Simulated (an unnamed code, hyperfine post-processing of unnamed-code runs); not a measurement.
**Hyperfine shifts in MnGeO3 from spin-polarised DFT**

Wanted: contact shifts and dipolar anisotropies of 17O and 73Ge in paramagnetic MnGeO3 at 320 K.

Program: the unnamed code. Level of theory: DFT, r2SCAN, plane-wave PAW, default files (PAW set soft_2), collinear spin, scalar-relativistic. Results are calculated unless marked as measured.

## 1. Set-up

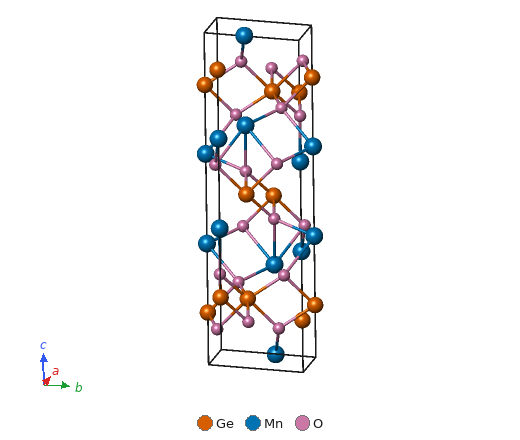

Start, viewed slightly off an axis; germanium orange, manganese blue, oxygen pink. This picture shows the conventional cell, with its axes. Bonds to atoms that aren't drawn are left out. Some periodic images of atoms are drawn too.

Structure file:

```cif
data_structure
_symmetry_space_group_name_H-M 'R-3:H'
_symmetry_Int_Tables_number 148
_cell_length_a 5.0148
_cell_length_b 5.0148
_cell_length_c 14.3240
_cell_angle_alpha 90.000
_cell_angle_beta 90.000
_cell_angle_gamma 120.000
_cell_volume 311.96
loop_
_atom_site_label
_atom_site_type_symbol
_atom_site_symmetry_multiplicity
_atom_site_Wyckoff_symbol
_atom_site_fract_x
_atom_site_fract_y
_atom_site_fract_z
_atom_site_occupancy
Ge1 Ge 6 c 0.00000 0.00000 0.15720 1
Mn1 Mn 6 c 0.33333 0.66667 0.03156 1
O1 O 18 f 0.32018 0.28480 0.24092 1
```

The cell is an entry of the Crystallography Open Database; it need not be the form that is stable at ambient conditions. The atoms were relaxed beforehand at this level of theory at fixed cell, with all moments parallel.

## 2. The ferromagnetic state

With all Mn moments parallel, the spin density at each nucleus is that of the fully magnetised paramagnet.

input.yaml reads:

```yaml
crystal:
  lattice:
    - [2.5074012568, 1.4476487906, 4.77467]
    - [-2.5074012568, 1.4476487906, 4.77467]
    - [0.0, -2.8952975812, 4.77467]
  atoms:
    - { symbol: Ge, position: [0.8428034832, 0.8428034832, 0.8428034832] }
    - { symbol: Ge, position: [0.1571965168, 0.1571965168, 0.1571965168] }
    - { symbol: Mn, position: [0.6351070606, 0.6351070606, 0.6351070606], spin: 5.0 }
    - { symbol: Mn, position: [0.3648929394, 0.3648929394, 0.3648929394], spin: 5.0 }
    - { symbol: O, position: [0.04387864, 0.7944639469, 0.4388951548] }
    - { symbol: O, position: [0.7944639469, 0.4388951548, 0.04387864] }
    - { symbol: O, position: [0.4388951548, 0.04387864, 0.7944639469] }
    - { symbol: O, position: [0.95612136, 0.2055360531, 0.5611048452] }
    - { symbol: O, position: [0.2055360531, 0.5611048452, 0.95612136] }
    - { symbol: O, position: [0.5611048452, 0.95612136, 0.2055360531] }
magnetization:
  spin_polarized: true
kpoints:
  mp_grid: { grid: [6, 6, 6] }
scf:
  lower_state_search: "off"
  occupations: { method: fermi_dirac, width: 0.02 }
hamiltonian:
  xc: r2scan
output:
  efg:
    contact_densities: true
    quadrupole_moments_barn: { Ge: -0.196, Mn: 0.33, O: -0.02558 }
  forces: false
  write_density: true
  write_potential: true
  elf: true
  volumetric_format: npy
```

Run with:

```console
dft run input.yaml --threads 4 --pin off --max-ram 8192MiB --backend cpu --events-out ev --progress --plain --runs-dir out
```

Numbers of over 12 decimals in the logs are rounded to 6 here.

Output:

```text
[a pick of lines, long numbers rounded; other set-up, energy and force rows are left out]
Functional definition: r2SCAN
Crystal: 10 atoms, lattice volume = 103.988 Å³
Basis set: ecut = 500 eV, 2627 PW (Γ), exchange–correlation on 180×180×180 points (64 copies of the dense FFT grid, shifted against one another)
Symmetry: 6 space group operations
Magnetic group: BNS 148.17 (UNI 1247), of the structure as read, at distance tolerance 4.7e-5 Å
k-points: 40 of 216
Functional: x = r2scan, c = r2scan; τ floored in thin density (d = 2e-4 eV/Å³)
SCF iter   1: F=-19797.506932 eV  HF=-19835.816510 eV  |F-HF|=3.83e1  |Δ(HF+E_count)|=         —  Δρ=1.13e-1 (↑9.09e-2 ↓1.13e-1)  dr2=4.36e1  dr2_τ=1.61e-1  dr2_m=7.67e-1  M=9.999 μB ∫|m|=9.999 μB  β_m=0.30  ethr=3.10e-3  ⟨swp⟩=6.0  Hψ=18118  notcnv=0  defer=9
preconditioner: auto → Resta (q_TF=auto, 2.683 Å⁻¹)  ε∞=4.1  [insulator: Δε(μ)=0.202 eV  Ē_g=18.377 eV  σ=0.020 eV  W_gap=0.99  n_scr=34 (ndim 8)  ℏωp=32.2 eV  f_vac=0.004  D(μ)=0.05/eV (n_scr^D=0)  ε∞_Penn≈4.1]
SCF iter   2: F=-19826.588572 eV  HF=-19828.988701 eV  |F-HF|=2.40e0  |Δ(HF+E_count)|=    6.83e0  Δρ=3.95e-2 (↑3.95e-2 ↓3.20e-2)  dr2=4.98e0  dr2_τ=1.05e-1  dr2_m=6.24e-2  M=10.000 μB ∫|m|=10.001 μB  β_m=0.30  ethr=3.10e-3  ⟨swp⟩=3.1  Hψ=11145  notcnv=0  defer=641  κ⁻¹=1.0e0(r=1)
SCF iter   3: F=-19827.984629 eV  HF=-19828.490506 eV  |F-HF|=5.06e-1  |Δ(HF+E_count)|=   4.98e-1  Δρ=2.23e-2 (↑2.23e-2 ↓2.06e-2)  dr2=1.60e0  dr2_τ=1.46e-2  dr2_m=2.07e-2  M=10.000 μB ∫|m|=10.002 μB  β_m=1.20  ethr=3.10e-3  ⟨swp⟩=3.1  Hψ=8350  notcnv=0  defer=632
SCF iter   4: F=-19828.272121 eV  HF=-19828.468601 eV  |F-HF|=1.96e-1  |Δ(HF+E_count)|=   2.19e-2  Δρ=1.57e-2 (↑1.51e-2 ↓1.57e-2)  dr2=7.92e-1  dr2_τ=6.00e-3  dr2_m=2.33e-3  M=10.000 μB ∫|m|=10.011 μB  β_m=1.20  ethr=1.70e-3  ⟨swp⟩=2.4  Hψ=6276  notcnv=0  defer=582  κ⁻¹=1.0e0(r=1)
SCF iter   5: F=-19828.500592 eV  HF=-19828.463956 eV  |F-HF|=3.66e-2  |Δ(HF+E_count)|=   4.65e-3  Δρ=7.01e-3 (↑6.42e-3 ↓7.01e-3)  dr2=7.88e-2  dr2_τ=2.08e-3  dr2_m=6.15e-3  M=10.000 μB ∫|m|=10.014 μB  β_m=1.20  ethr=8.43e-4  ⟨swp⟩=2.9  Hψ=8279  notcnv=0  defer=576  κ⁻¹=6.6e-2(r=2)
SCF iter   6: F=-19828.509260 eV  HF=-19828.497004 eV  |F-HF|=1.23e-2  |Δ(HF+E_count)|=   3.30e-2  Δρ=4.07e-3 (↑4.07e-3 ↓3.85e-3)  dr2=3.14e-2  dr2_τ=8.48e-4  dr2_m=7.73e-5  M=10.000 μB ∫|m|=10.011 μB  β_m=1.20  ethr=8.38e-5  ⟨swp⟩=2.5  Hψ=6818  notcnv=0  defer=569  κ⁻¹=1.3e-2(r=3)
SCF iter   7: F=-19828.512220 eV  HF=-19828.512031 eV  |F-HF|=1.89e-4  |Δ(HF+E_count)|=   1.50e-2  Δρ=1.17e-3 (↑1.05e-3 ↓1.17e-3)  dr2=4.04e-3  dr2_τ=9.15e-5  dr2_m=1.97e-4  M=10.000 μB ∫|m|=10.008 μB  β_m=1.20  ethr=3.34e-5  ⟨swp⟩=2.2  Hψ=7264  notcnv=0  defer=569  κ⁻¹=1.8e-3(r=4)
SCF iter   8: F=-19828.512694 eV  HF=-19828.512791 eV  |F-HF|=9.70e-5  |Δ(HF+E_count)|=   7.60e-4  Δρ=5.47e-4 (↑5.47e-4 ↓5.26e-4)  dr2=8.07e-4  dr2_τ=1.67e-5  dr2_m=2.28e-5  M=10.000 μB ∫|m|=10.010 μB  β_m=1.20  ethr=4.30e-6  ⟨swp⟩=2.0  Hψ=8189  notcnv=0  defer=569  κ⁻¹=5.7e-4(r=5)
SCF iter   9: F=-19828.512900 eV  HF=-19828.512750 eV  |F-HF|=1.50e-4  |Δ(HF+E_count)|=   4.09e-5  Δρ=3.28e-4 (↑3.05e-4 ↓3.28e-4)  dr2=2.39e-4  dr2_τ=5.08e-6  dr2_m=8.01e-7  M=10.000 μB ∫|m|=10.010 μB  β_m=1.20  ethr=8.59e-7  ⟨swp⟩=2.5  Hψ=7499  notcnv=0  defer=569  κ⁻¹=1.9e-4(r=6)
SCF iter  10: F=-19828.512953 eV  HF=-19828.512922 eV  |F-HF|=3.17e-5  |Δ(HF+E_count)|=   1.72e-4  Δρ=1.54e-4 (↑1.54e-4 ↓1.25e-4)  dr2=6.27e-5  dr2_τ=5.53e-7  dr2_m=1.03e-6  M=10.000 μB ∫|m|=10.009 μB  β_m=1.20  ethr=2.54e-7  ⟨swp⟩=2.0  Hψ=9033  notcnv=0  defer=569  κ⁻¹=1.0e-5(r=7)
SCF iter  11: F=-19828.513098 eV  HF=-19828.513094 eV  |F-HF|=3.69e-6  |Δ(HF+E_count)|=   1.73e-4  Δρ=8.54e-5 (↑8.19e-5 ↓8.54e-5)  dr2=2.61e-5  dr2_τ=2.30e-7  dr2_m=3.30e-8  M=10.000 μB ∫|m|=10.009 μB  β_m=1.20  ethr=6.67e-8  ⟨swp⟩=1.9  Hψ=6704  notcnv=0  defer=569  κ⁻¹=5.8e-6(r=8)
SCF iter  12: F=-19828.513101 eV  HF=-19828.513098 eV  |F-HF|=3.85e-6  |Δ(HF+E_count)|=   3.19e-6  Δρ=3.04e-5 (↑3.04e-5 ↓2.61e-5)  dr2=2.26e-6  dr2_τ=2.71e-8  dr2_m=9.19e-8  M=10.000 μB ∫|m|=10.009 μB  β_m=1.20  ethr=2.78e-8  ⟨swp⟩=2.0  Hψ=8226  notcnv=0  defer=569  κ⁻¹=1.6e-6(r=8)
SCF iter  13: F=-19828.513102 eV  HF=-19828.513101 eV  |F-HF|=1.62e-6  |Δ(HF+E_count)|=   3.17e-6  Δρ=1.86e-5 (↑1.78e-5 ↓1.86e-5)  dr2=6.05e-7  dr2_τ=1.88e-8  dr2_m=3.88e-9  M=10.000 μB ∫|m|=10.009 μB  β_m=1.20  ethr=2.40e-9  ⟨swp⟩=2.0  Hψ=8237  notcnv=0  defer=569  κ⁻¹=5.9e-6(r=8)
SCF iter  14: F=-19828.513103 eV  HF=-19828.513102 eV  |F-HF|=3.30e-7  |Δ(HF+E_count)|=   1.60e-6  Δρ=1.08e-5 (↑1.08e-5 ↓1.04e-5)  dr2=1.96e-7  dr2_τ=6.67e-9  dr2_m=2.54e-9  M=10.000 μB ∫|m|=10.009 μB  β_m=1.20  ethr=6.44e-10  ⟨swp⟩=2.0  Hψ=8212  notcnv=0  defer=569  κ⁻¹=3.9e-6(r=8)
SCF iter  15: F=-19828.513103 eV  HF=-19828.513103 eV  |F-HF|=1.61e-8  |Δ(HF+E_count)|=   4.35e-7  Δρ=3.66e-6 (↑2.86e-6 ↓3.66e-6)  dr2=2.89e-8  dr2_τ=3.31e-10  dr2_m=6.72e-10  M=10.000 μB ∫|m|=10.009 μB  ethr=1.06e-10  ⟨swp⟩=9.9  Hψ=21343  notcnv=0
SCF 1 converged in 15 iterations: F = -19828.513103 eV  dr2 = 2.89e-8
SCF converged after 15 iterations
Magnetization: 10.0000 μB (52.0000 up, 42.0000 down)
Absolute magnetization: 10.0063 μB (∫|ρ↑−ρ↓|, with the PAW one-centre terms)
Per-site moments (μB) at R_I (Å): [(0.014131, 0.773535), (0.014131, 0.773535), (4.116655, 0.855880), (4.116655, 0.855880), (0.069893, 0.773535), (0.069893, 0.773535), (0.069893, 0.773535), (0.069893, 0.773535), (0.069893, 0.773535), (0.069893, 0.773535)]
Free energy (F): -19828.513103 eV
Fermi energy:    11.814425 eV
--- PAW observables at the nuclei: V_zz in 10²¹ V/m², potentials from the cell's mean, atoms counted from 1 ---
  atom   1  Ge V_zz =    +1.572865   η = 0.0000   by run symmetry: allowed   C_q = -7.4542 MHz
            electrostatic potential = -4323.509604 V   contact ρ = 210018.542793 e/Å³   contact ρ_s (e/Å³): all electrons +2.815836, valence +2.761779
  atom   2  Ge V_zz =    +1.572865   η = 0.0000   by run symmetry: allowed   C_q = -7.4542 MHz
            electrostatic potential = -4323.509604 V   contact ρ = 210018.542793 e/Å³   contact ρ_s (e/Å³): all electrons +2.815836, valence +2.761779
  atom   3  Mn V_zz =    +1.917758   η = 0.0000   by run symmetry: allowed   C_q = +15.3025 MHz
            electrostatic potential = -3031.497907 V   contact ρ = 87686.343847 e/Å³   contact ρ_s (e/Å³): all electrons -3.924832, valence +6.366140
  atom   4  Mn V_zz =    +1.917758   η = 0.0000   by run symmetry: allowed   C_q = +15.3025 MHz
            electrostatic potential = -3031.497907 V   contact ρ = 87686.343847 e/Å³   contact ρ_s (e/Å³): all electrons -3.924832, valence +6.366140
  atom   5  O  V_zz =    -7.065157   η = 0.6597   by run symmetry: allowed   C_q = +4.3700 MHz
            electrostatic potential = -625.769486 V   contact ρ = 2151.952334 e/Å³   contact ρ_s (e/Å³): all electrons +1.088441, valence +1.185424
  atom   6  O  V_zz =    -7.065157   η = 0.6597   by run symmetry: allowed   C_q = +4.3700 MHz
            electrostatic potential = -625.769486 V   contact ρ = 2151.952334 e/Å³   contact ρ_s (e/Å³): all electrons +1.088441, valence +1.185424
  atom   7  O  V_zz =    -7.065157   η = 0.6597   by run symmetry: allowed   C_q = +4.3700 MHz
            electrostatic potential = -625.769486 V   contact ρ = 2151.952334 e/Å³   contact ρ_s (e/Å³): all electrons +1.088441, valence +1.185424
  atom   8  O  V_zz =    -7.065157   η = 0.6597   by run symmetry: allowed   C_q = +4.3700 MHz
            electrostatic potential = -625.769486 V   contact ρ = 2151.952334 e/Å³   contact ρ_s (e/Å³): all electrons +1.088441, valence +1.185424
  atom   9  O  V_zz =    -7.065157   η = 0.6597   by run symmetry: allowed   C_q = +4.3700 MHz
            electrostatic potential = -625.769486 V   contact ρ = 2151.952334 e/Å³   contact ρ_s (e/Å³): all electrons +1.088441, valence +1.185424
  atom  10  O  V_zz =    -7.065157   η = 0.6597   by run symmetry: allowed   C_q = +4.3700 MHz
            electrostatic potential = -625.769486 V   contact ρ = 2151.952334 e/Å³   contact ρ_s (e/Å³): all electrons +1.088441, valence +1.185424
--- Band table (eV; the first three rows and the last of 80) ---
  k-point 0 ↑: bands = ["-73.1015", "-73.0963", "-40.6192", "-40.6192", "-40.6172", "-40.6168", "-40.5910", "-40.5910", "-15.0620", "-15.0620", "-14.9500", "-14.9500", "-14.7703", "-14.7370", "-14.7370", "-14.7155", "-14.7144", "-14.7144", "-11.4195", "-9.2007", "-9.0047", "-9.0047", "-8.1384", "-8.1384", "0.3807", "1.8974", "3.6243", "3.6922", "3.6922", "4.2994", "4.2994", "6.3716", "6.5823", "6.5823", "6.6376", "6. [...]
  k-point 1 ↑: bands = ["-73.1012", "-73.0966", "-40.6212", "-40.6198", "-40.6174", "-40.6139", "-40.5919", "-40.5905", "-15.0846", "-15.0705", "-14.9393", "-14.9254", "-14.7709", "-14.7488", "-14.7434", "-14.7146", "-14.7081", "-14.7062", "-11.2979", "-9.2393", "-9.1763", "-8.9996", "-8.1674", "-8.1153", "0.5606", "1.9642", "3.3723", "3.6392", "3.8641", "4.2999", "4.8386", "6.0037", "6.2759", "6.5550", "6.5875", "6. [...]
  k-point 2 ↑: bands = ["-73.1004", "-73.0974", "-40.6222", "-40.6209", "-40.6187", "-40.6093", "-40.5942", "-40.5894", "-15.1161", "-15.0844", "-14.9198", "-14.8886", "-14.7756", "-14.7669", "-14.7491", "-14.7142", "-14.6995", "-14.6958", "-10.9613", "-9.7058", "-9.2468", "-8.9183", "-8.2512", "-8.0883", "0.9628", "2.1165", "3.1085", "3.7141", "4.1929", "4.4368", "5.1882", "5.8260", "5.9916", "6.3112", "6.5467", "6. [...]
  k-point 39 ↓: bands = ["-66.6644", "-66.6581", "-34.2258", "-34.2258", "-34.2193", "-34.2141", "-34.1881", "-34.1881", "-15.0407", "-15.0407", "-14.9326", "-14.9326", "-14.7571", "-14.7236", "-14.7236", "-14.7039", "-14.7003", "-14.7003", "-11.0703", "-9.3890", "-8.8956", "-8.8956", "-7.9247", "-7.9247", "0.4206", "3.2843", "3.9486", "4.0837", "4.0837", "4.8250", "4.8250", "6.0533", "6.5814", "7.0328", "7.0328", "7 [...]
```

The job ended after 31 s (4 threads of Arm Neoverse V1, shared host; peak memory 1.2 GiB).

The cell holds 10.00 μB on 2 Mn, so S = 2.50. The contact field is B = (2μ₀/3) μB ρ_s, 7.769 T for 1 e/Å³, and A_iso = γB/(2πS) sums over all ions. The valence part leaves out the polarisation of the shells that the files keep in the core (H has none; for Li and Na most or all inner electrons count as valence):

```tsv
site	atom	atoms in cell	links to Mn	field (T)	valence part (T)	A_iso (MHz)
O	5	6	bonded to 2 Mn at 2.07 to 2.34 Å	8.46	9.21	-19.5
Ge	1	2	10 Mn through links of 88° (3), 119 to 125° (6) and 140° (3)	21.9	21.5	-13.0
```

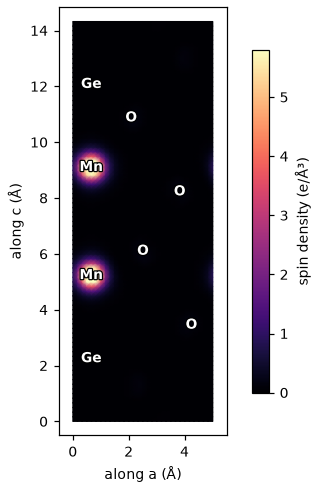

Spin density in the ac plane of the conventional cell at fractional y = 0.000, with atoms of Ge and Mn and O within 0.2 Å of it. The map starts off the cell's origin, so that atoms lie inside it.

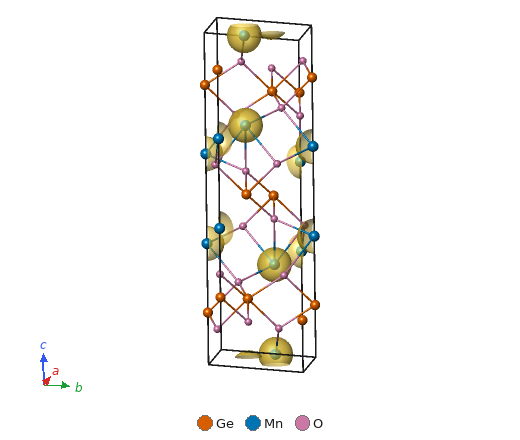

Surface of spin density = 0.58 e/Å³, which holds about 70 % of the integral of its size. Bonds to atoms that aren't drawn are left out.

## 3. One ion reversed at a time

Above the ordering point the moments are not free: their couplings set the Weiss constant, which scales every shift. Reversing one ion measures these couplings, and shows at once how much of each shift that ion sends.

input.yaml: that of step 2 with these lines changed.

```diff
@@ -8,4 +8,4 @@
     - { symbol: Ge, position: [0.1571965168, 0.1571965168, 0.1571965168] }
-    - { symbol: Mn, position: [0.6351070606, 0.6351070606, 0.6351070606], spin: 5.0 }
-    - { symbol: Mn, position: [0.3648929394, 0.3648929394, 0.3648929394], spin: 5.0 }
+    - { symbol: Mn, position: [0.6351070606, 0.6351070606, 0.6351070606], spin: -4.1 }
+    - { symbol: Mn, position: [0.3648929394, 0.3648929394, 0.3648929394], spin: 4.1 }
     - { symbol: O, position: [0.04387864, 0.7944639469, 0.4388951548] }
@@ -30,5 +30 @@
   forces: false
-  write_density: true
-  write_potential: true
-  elf: true
-  volumetric_format: npy
```

Output:

```text
[a pick of lines, long numbers rounded; other set-up, energy and force rows are left out]
[...]
atom   1  Ge V_zz =    +1.611348   η = 0.0000   by run symmetry: allowed   C_q = -7.6366 MHz
[...]
atom   2  Ge V_zz =    +1.611347   η = 0.0000   by run symmetry: allowed   C_q = -7.6366 MHz
[...]
atom   3  Mn V_zz =    +1.920477   η = 0.0000   by run symmetry: allowed   C_q = +15.3242 MHz
[...]
atom   4  Mn V_zz =    +1.920477   η = 0.0000   by run symmetry: allowed   C_q = +15.3242 MHz
[...]
atom   5  O  V_zz =    -7.048578   η = 0.6428   by run symmetry: allowed   C_q = +4.3597 MHz
[...]
atom   6  O  V_zz =    -7.048578   η = 0.6428   by run symmetry: allowed   C_q = +4.3597 MHz
[...]
atom   7  O  V_zz =    -7.048578   η = 0.6428   by run symmetry: allowed   C_q = +4.3597 MHz
[...]
atom   8  O  V_zz =    -7.048578   η = 0.6428   by run symmetry: allowed   C_q = +4.3597 MHz
[...]
atom   9  O  V_zz =    -7.048578   η = 0.6428   by run symmetry: allowed   C_q = +4.3597 MHz
[...]
atom  10  O  V_zz =    -7.048578   η = 0.6428   by run symmetry: allowed   C_q = +4.3597 MHz
[...]
```

The job ended after 42 s (4 threads; peak memory 1.1 GiB; 2.7 min of CPU time).

The parallel state has -19828.5131 eV at zero smearing. Each flip reverses one ion with all its periodic images. It gives an energy and, by half the change of the contact field, the share of that set of ions in each shift at 320 K (ppm; atoms of one site can get unlike shares):

```tsv
atom reversed	energy (eV)	change (meV)	O	Ge
Mn3	-19828.6300	-116.9	19300 / 22100	41100 / 66000
```

In mean-field theory Θ = ΔE (S + 1) / (6 S k_B): Θ = -317 K. Couplings between an ion and its own images are missing, but in this cell they lie beyond the nearest magnetic neighbours. Θ = 0 is used for the shifts.

## 4. Other levels of theory

Spin transfer to the ligands hangs on how far the functional delocalises the open shell, so other levels show how much the fields depend on it.

Contact fields (T) with all moments parallel; times on 4 threads of Arm Neoverse V1, shared host. HSE06 ran on a 4×4×4 mesh, against 6×6×6 for the first row. r2SCANh ran on a 4×4×4 mesh, against 6×6×6 for the first row. Each level takes the cutoff that its files ask for.

```tsv
level	moment (μB)	time	O	Ge
r2SCAN	10.00	31 s	8.46	21.9
PBEsol +U Mn 3 eV	10.00	12 s	6.62	19.7
PBEsol	10.00	12 s	8.05	27.1
HSE06	10.00	56 s	6.90	15.8
r2SCANh	10.00	77 s	7.92	18.0
```

## 5. From fields to shifts

The shift is δ = B · g μB (S + 1) / (3 k_B (T − Θ)) with g = 2; at 320 K and Θ = 0 K one tesla gives 4898 ppm. The anisotropy is a sum over point dipoles on the Mn ions, scaled alike; on atoms bound to Mn, spin in their own p shell adds an anisotropy that this leaves out.

```tsv
site	nucleus	δ_iso (ppm)	with the calculated Θ	reduced anisotropy (ppm)	asymmetry
O	17O	41400	20800	-4250	0.57
Ge	73Ge	107000	53900	1570	0.00
```

The reduced anisotropy is δ_zz − δ_iso, with zz the principal value farthest from δ_iso. The Weiss constant adds its own doubt: exchange couplings from semilocal functionals can miss even their sign, and a Θ lower by 100 K would lower every shift by 24 %.

## 6. Summary of results

| Item | Value |
| --- | --- |
| spin of Mn | 2.50 |
| Weiss constant, mean field (rough, not used) | -317 K |
| 17O contact shift at 320 K, Θ = 0 K | 41400 ppm |
| 73Ge contact shift at 320 K, Θ = 0 K | 107000 ppm |

What this shows: At 320 K the Mn moments shift 17O on O by 41400 ppm and 73Ge on Ge by 107000 ppm, scaled with a pure Curie law. No measured Weiss constant is at hand, and the one from single flips is too rough to scale with, so the shifts are given for a pure Curie law; the couplings found are strong, so their size is uncertain by a factor of two or more. The calculated Θ of -317 K would multiply them by 0.50. Over the levels shown that keep the moment, the field at O runs from 6.62 T (PBEsol +U Mn 3 eV) to 8.46 T (r2SCAN). 2 further runs of this session (trial settings, or flips that did not finish) are not shown. All this holds only well above the ordering temperature and the strongest exchange, neither of which is computed. The orbital (chemical) shift and the pseudocontact shift from g anisotropy are not included. Couplings this strong may order the moments above this temperature, where no paramagnetic shift is seen. For anions bound to the magnetic ion the point-dipole anisotropy lacks the spin in their own p orbitals, and their lines are broad and relax fast. The dipole sum is for a spherical crystallite; bulk susceptibility, which broadens real lines, and quadrupolar couplings are left out.

[Logs are printed without paths, hosts, clocks, repeated set-up lines and the standing remarks that a program may print on its own settings, such as how far it seeks lower states.]

[Hosts, paths, dates, database ids (printed as entryN), source tags and the programs' standing remarks are cut or masked in the printed files.]
